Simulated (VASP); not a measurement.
# LaFePO: density of states by spin

LaFePO (space group P4/nmm, No. 129), with a = 3.904 Å and c = 8.780 Å. Calculated in VASP with the LDA+U functional (9 × 9 × 4 k-points). An effective U acts on Fe d (4 eV). Moments: Fe 3.3 μB, all in one direction. Other orders can lie lower. The curves are smoothed (Gaussian, σ = 0.1 eV). Projections count the spheres around the atoms.

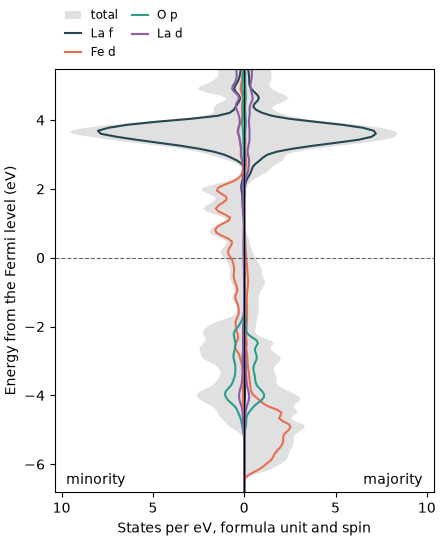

Filled majority states outnumber filled minority ones by 3.51 per formula unit: that is the net spin moment in μB. At the Fermi level the two spins have 0.60 (majority) and 1.1 (minority) states per eV and formula unit. Minority states prevail there. Another magnetic order would change the states at the Fermi level.

The run (VASP, SCF and DOS, LDA+U, spin-polarised, LaFePO, 8 atoms, k-mesh 9×9×4, cutoff 520 eV) took 5.5 min on 4 MPI ranks of Intel Xeon Platinum 8488C (Sapphire Rapids), shared host.
